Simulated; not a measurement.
# BH2− (triplet): correlated methods under varied settings at scale of all distances = 2.354

What do other methods and options give for BH2− (triplet) at this geometry, and how long do they take?

Program: an electronic-structure code, Gaussian basis. Level of theory: the settings change from run to run. These are calculated values, not measurements.

17 further runs of the same task are left out: 12 that didn't finish, 5 set aside as unsound or not needed.

**1. What is computed**

The geometry derives from a PBE0/def2-TZVPD stationary point (not a proven minimum). All distances are scaled together.

3 atoms, charge -1, spin multiplicity 3.

Atoms are counted from 1 here; the program's logs count them from 0.

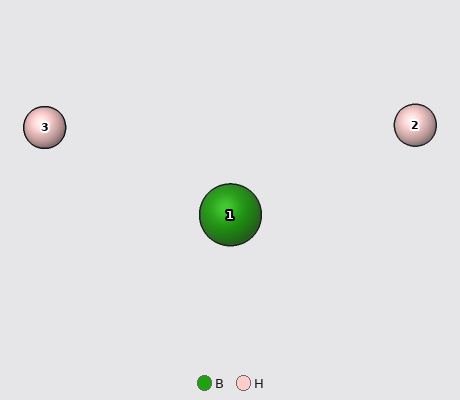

The geometry (boron green, hydrogen pink); atoms are numbered from 1 in the order of the file.

**2. CCSDT on ROHF/STO-3G**

in.yaml

```yaml
crystal:
  periodic: [false, false, false]
  atoms:
    - {symbol: B, position_ang: [0.000000, -0.192778, 0.000000]}
    - {symbol: H, position_ang: [0.000000, 1.033854, -2.568386]}
    - {symbol: H, position_ang: [0.000000, 1.033854, 2.568386]}
basis:
  gaussian: {orbitals: STO-3G}
total_charge: -1
magnetization: {spin_polarized: false, initial_magnetization: 2}
correlation: {method: ccsdt, electrons: outside_noble_gas}
scf: {omitted_lower_state_checks: [cluster_reference]}
```

The run is started by

```
> dft run in.yaml --threads 1 --pin off --events-out ev --progress --plain --max-ram 2393MiB
```

Output, shortened:

```text
Functional definition: HF
  name "HF"
  cite "Fock, Z. Phys. 61, 126 (1930) doi:10.1007/BF01340294"
  parent pbe
[...]
92 factors; integrals over basis functions are off by at most 2.7e-8 eV
[...]
mean field -675.15763868 eV, -24.8115855832 hartree, gradient 1.8e-6 eV, S^2 2.000000; 25 other end points of the search recorded, 0 dependent functions left out
1 core orbitals not correlated: weight in the atoms' cores, before any rotation towards them, 1.000 or more for the frozen orbitals, at most 0.000 for the correlated occupied ones
reference -675.15763868 eV, -24.8115855832 hartree; 4, 2 occupied and 2, 4 virtual orbitals, 92 factors
second order -0.78809532 eV of doubles, -0.00245663 eV of singles
cycle   1  -0.89248698 eV  change   -1.0e-1 eV  update   1.6e-1
[...]
cycle   4  -1.56118735 eV  change    2.2e-8 eV  update   1.2e-7
Total energy: -676.71882603 eV, -24.8689581600 hartree
Checks for a lower state left out: cluster_reference
```

It took 0.75 s on 1 thread of AMD EPYC 7R43, shared host.

From the report: correlation -1.5612 eV; T1 0.197; largest double amplitude 0.31.

**3. MP2 on ROHF/def2-TZVP**

in.yaml

```yaml
crystal:
  periodic: [false, false, false]
  atoms:
    - {symbol: B, position_ang: [0.000000, -0.192778, 0.000000]}
    - {symbol: H, position_ang: [0.000000, 1.033854, -2.568386]}
    - {symbol: H, position_ang: [0.000000, 1.033854, 2.568386]}
basis:
  gaussian: {orbitals: def2-TZVP}
total_charge: -1
magnetization: {spin_polarized: false, initial_magnetization: 2}
correlation: {method: mp2, electrons: all}
accuracy: high
scf: {lower_state_search: light}
output: {forces: true}
```

Launched as before.

Output, shortened:

```text
Functional definition: HF
  name "HF"
  cite "Fock, Z. Phys. 61, 126 (1930) doi:10.1007/BF01340294"
  parent pbe
[...]
606 factors; integrals over basis functions are off by at most 4.9e-9 eV
[...]
mean field -694.50944109 eV, -25.5227512048 hartree, gradient 2.5e-8 eV, S^2 2.000000; 23 other end points of the search recorded, 0 dependent functions left out
[...]
reference -694.50944109 eV, -25.5227512048 hartree; 5, 3 occupied and 38, 40 virtual orbitals, 606 factors
second order -2.36266809 eV of doubles, -0.07129977 eV of singles
[...]
WARN: the results are in doubt because the forces break the atoms' symmetry
Total energy: -696.94340895 eV, -25.6121978736 hartree
Atom 0 at     0.000000    -0.192778     0.000000 Å, force     0.000000     0.434848     0.818396 eV/Å
Atom 1 at     0.000000     1.033854    -2.568386 Å, force    -0.000000    -0.021996     0.040554 eV/Å
Atom 2 at     0.000000     1.033854     2.568386 Å, force    -0.000000    -0.412853    -0.858950 eV/Å
Dipole moment:     0.000000    -0.395515    -1.460303 e Å
In doubt: the forces break the atoms' symmetry
```

Run time: 1.4 s. Hardware: 1 thread of AMD EPYC 7R43, shared host.

The program marks this result as in doubt; its last lines say why.

**4. CCSD(T) on ROHF/6-31++G****

in.yaml

```yaml
crystal:
  periodic: [false, false, false]
  atoms:
    - {symbol: B, position_ang: [0.000000, -0.192778, 0.000000]}
    - {symbol: H, position_ang: [0.000000, 1.033854, -2.568386]}
    - {symbol: H, position_ang: [0.000000, 1.033854, 2.568386]}
basis:
  gaussian: {orbitals: "6-31++G**"}
total_charge: -1
magnetization: {spin_polarized: false, initial_magnetization: 2}
correlation: {method: ccsd_t, electrons: valence}
```

The command is unchanged.

Output, shortened:

```text
Functional definition: HF
  name "HF"
  cite "Fock, Z. Phys. 61, 126 (1930) doi:10.1007/BF01340294"
  parent pbe
[...]
273 factors; integrals over basis functions are off by at most 8.2e-4 eV
[...]
mean field -694.56651374 eV, -25.5248485859 hartree, gradient 2.0e-6 eV, S^2 2.000000; 24 other end points of the search recorded, 0 dependent functions left out
[...]
determinant -694.56651374 eV, -25.5248485859 hartree, with singles and doubles -697.05213133 eV, -25.6161933476 hartree
determinant -694.45573464 eV, -25.5207775292 hartree, with singles and doubles -696.93266016 eV, -25.6118028630 hartree
determinant -693.72475724 eV, -25.4939146050 hartree, with singles and doubles -697.10044860 eV, -25.6179689743 hartree
determinant -693.57079079 eV, -25.4882564422 hartree, with singles and doubles -696.96314973 eV, -25.6129233340 hartree
[...]
determinant -693.72475724 eV, -25.4939146050 hartree, with singles and doubles -697.08706729 eV, -25.6174772203 hartree
determinant -693.57079079 eV, -25.4882564422 hartree, with singles and doubles -696.95227752 eV, -25.6125237876 hartree
determinant -693.25131186 eV, -25.4765158081 hartree, with singles and doubles -696.69015800 eV, -25.6028910730 hartree
1 core orbitals not correlated: weight in the atoms' cores, before any rotation towards them, 1.000 or more for the frozen orbitals, at most 0.000 for the correlated occupied ones
reference -693.72475724 eV, -25.4939146050 hartree; 4, 2 occupied and 26, 28 virtual orbitals, 273 factors
second order -2.09397572 eV of doubles, -0.29684089 eV of singles
cycle   1  -2.37855000 eV  change   -6.9e-1 eV  update   9.8e-2
[...]
cycle  23  -3.36231012 eV  change    1.6e-7 eV  update   1.3e-6
perturbative correction -0.14129719 eV, -0.0051925761 hartree
WARN: these amplitudes may be one of several solutions (largest doubles amplitude 0.13, level shift 7.64 eV)
Total energy: -697.22836456 eV, -25.6226697991 hartree
```

It took 3.3 s on 1 thread of AMD EPYC 7R43, shared host.

From the report: correlation -3.5036 eV; T1 0.072; largest double amplitude 0.13. The report flags that the cluster equations may have other roots.

**5. BCCD on ROHF/aug-cc-pVDZ**

in.yaml: that of step 4 with these lines changed.

```diff
@@ -7,5 +7,6 @@
 basis:
-  gaussian: {orbitals: "6-31++G**"}
+  gaussian: {orbitals: aug-cc-pVDZ, fitting: {mean_field: def2-universal-jkfit}}
 total_charge: -1
 magnetization: {spin_polarized: false, initial_magnetization: 2}
-correlation: {method: ccsd_t, electrons: valence}
+correlation: {method: bccd, electrons: outside_noble_gas}
+output: {forces: true}
```

Same command.

Output, shortened:

```text
Functional definition: HF
  name "HF"
  cite "Fock, Z. Phys. 61, 126 (1930) doi:10.1007/BF01340294"
  parent pbe
[...]
111 factors; integrals over basis functions are off by at most 6.6e-1 eV
[...]
mean field -694.70013351 eV, -25.5297590219 hartree, gradient 1.1e-6 eV, S^2 2.000000; 25 other end points of the search recorded, 0 dependent functions left out
[...]
determinant -694.70013351 eV, -25.5297590219 hartree, with singles and doubles -697.66302571 eV, -25.6386433020 hartree
determinant -694.59653877 eV, -25.5259519854 hartree, with singles and doubles -697.54742823 eV, -25.6343951729 hartree
determinant -693.81536773 eV, -25.4972444791 hartree, with singles and doubles -697.73997201 eV, -25.6414710262 hartree
determinant -693.66078296 eV, -25.4915635937 hartree, with singles and doubles -697.55859042 eV, -25.6348053758 hartree
[...]
1 core orbitals not correlated: weight in the atoms' cores, before any rotation towards them, 1.000 or more for the frozen orbitals, at most 0.000 for the correlated occupied ones
reference -693.81536773 eV, -25.4972444791 hartree; 4, 2 occupied and 36, 38 virtual orbitals, 111 factors
second order -2.43362901 eV of doubles, -0.31866829 eV of singles
cycle   1  -3.89460266 eV  change   -4.0e-2 eV  update   1.8e-2
[...]
cycle  24  -3.85818161 eV  change   -6.7e-8 eV  update   9.3e-8
WARN: the results are in doubt because among natural orbitals full CI differs from the method by -0.118 eV
[...]
Total energy: -697.67354934 eV, -25.6390300381 hartree
Atom 0 at     0.000000    -0.192778     0.000000 Å, force     0.000000     0.512079    -0.000000 eV/Å
Atom 1 at     0.000000     1.033854    -2.568386 Å, force    -0.000000    -0.256040     0.402156 eV/Å
Atom 2 at     0.000000     1.033854     2.568386 Å, force    -0.000000    -0.256040    -0.402156 eV/Å
Dipole moment:    -0.000000    -0.460502     0.000000 e Å
In doubt: among natural orbitals full CI differs from the method by -0.118 eV
```

Run time: 4.8 s. Hardware: 1 thread of AMD EPYC 7R43, shared host.

From the report: correlation -3.8582 eV; largest double amplitude 0.12. Mind the lines of doubt at the end of the log.

**6. CCSDT(Q)/B on ROHF/6-31++G****

in.yaml

```yaml
crystal:
  periodic: [false, false, false]
  atoms:
    - {symbol: B, position_ang: [0.000000, -0.192778, 0.000000]}
    - {symbol: H, position_ang: [0.000000, 1.033854, -2.568386]}
    - {symbol: H, position_ang: [0.000000, 1.033854, 2.568386]}
basis:
  gaussian: {orbitals: "6-31++G**"}
total_charge: -1
magnetization: {spin_polarized: false, initial_magnetization: 2}
correlation: {method: ccsdt_q_b, electrons: all}
accuracy: high
```

Launched as before.

Output, shortened:

```text
Functional definition: HF
  name "HF"
  cite "Fock, Z. Phys. 61, 126 (1930) doi:10.1007/BF01340294"
  parent pbe
[...]
545 factors; integrals over basis functions are off by at most 2.7e-9 eV
[...]
mean field -694.56679516 eV, -25.5248589279 hartree, gradient 4.9e-8 eV, S^2 2.000000; 25 other end points of the search recorded, 0 dependent functions left out
[...]
determinant -694.56679516 eV, -25.5248589279 hartree, with singles and doubles -697.15571514 eV, -25.6199999821 hartree
determinant -694.45597203 eV, -25.5207862529 hartree, with singles and doubles -697.03630009 eV, -25.6156115601 hartree
determinant -693.72503773 eV, -25.4939249128 hartree, with singles and doubles -697.20395574 eV, -25.6217727916 hartree
determinant -693.57102917 eV, -25.4882652027 hartree, with singles and doubles -697.06652758 eV, -25.6167224000 hartree
[...]
determinant -694.56679516 eV, -25.5248589279 hartree, with singles and doubles -697.17168102 eV, -25.6205867176 hartree
determinant -694.45597203 eV, -25.5207862529 hartree, with singles and doubles -697.04709779 eV, -25.6160083684 hartree
determinant -693.72503773 eV, -25.4939249128 hartree, with singles and doubles -697.19079941 eV, -25.6212893053 hartree
determinant -693.57102917 eV, -25.4882652027 hartree, with singles and doubles -697.05581032 eV, -25.6163285479 hartree
determinant -693.25160003 eV, -25.4765263981 hartree, with singles and doubles -696.79276124 eV, -25.6066616724 hartree
[...]
reference -693.72503773 eV, -25.4939249128 hartree; 5, 3 occupied and 26, 28 virtual orbitals, 545 factors
second order -2.19929406 eV of doubles, -0.29736592 eV of singles
cycle   1  -2.48599287 eV  change   -7.0e-1 eV  update   9.9e-2
[...]
cycle  51  -3.68717433 eV  change   2.9e-10 eV  update  1.9e-10
perturbative correction -0.01129056 eV, -0.0004149204 hartree
WARN: these amplitudes may be one of several solutions (largest doubles amplitude 0.16, level shift 7.64 eV)
Total energy: -697.42350262 eV, -25.6298409906 hartree
```

It took 13 s on 1 thread of AMD EPYC 7R43, shared host.

From the report: correlation -3.6985 eV; T1 0.067; largest double amplitude 0.16. The report flags that the cluster equations may have other roots.

**7. All runs side by side**

Where basis and cores are those of an earlier FCI/6-31++G** run (-697.3174 eV), and the state is the same kind, the miss against it is given. † marks a result that the program doubts.

```
                         level         correlated  functions  energy (eV)  from FCI (meV)    time
          CCSDT on ROHF/STO-3G  outside noble gas          7    -676.7188                  0.75 s
       MP2 on ROHF/def2-TZVP †                all         43    -696.9434                   1.4 s
   CCSD(T) on ROHF/6-31++G** †            valence         31    -697.2284            89.1   3.3 s
    BCCD on ROHF/aug-cc-pVDZ †  outside noble gas         41    -697.6735                   4.8 s
CCSDT(Q)/B on ROHF/6-31++G** †                all         31    -697.4235                    13 s
```

**8. What came out**

| quantity | value |
| --- | --- |
| runs | 5 |
| quickest | CCSDT on ROHF/STO-3G, 0.75 s |
| slowest | CCSDT(Q)/B on ROHF/6-31++G** †, 13 s |

What this shows: Total energies in different bases, with other cores or another treatment of relativity can't be set against each other. CCSDT(Q)/B on ROHF/6-31++G** † took 17 times as long as CCSDT on ROHF/STO-3G; the jobs differ in more than the method.
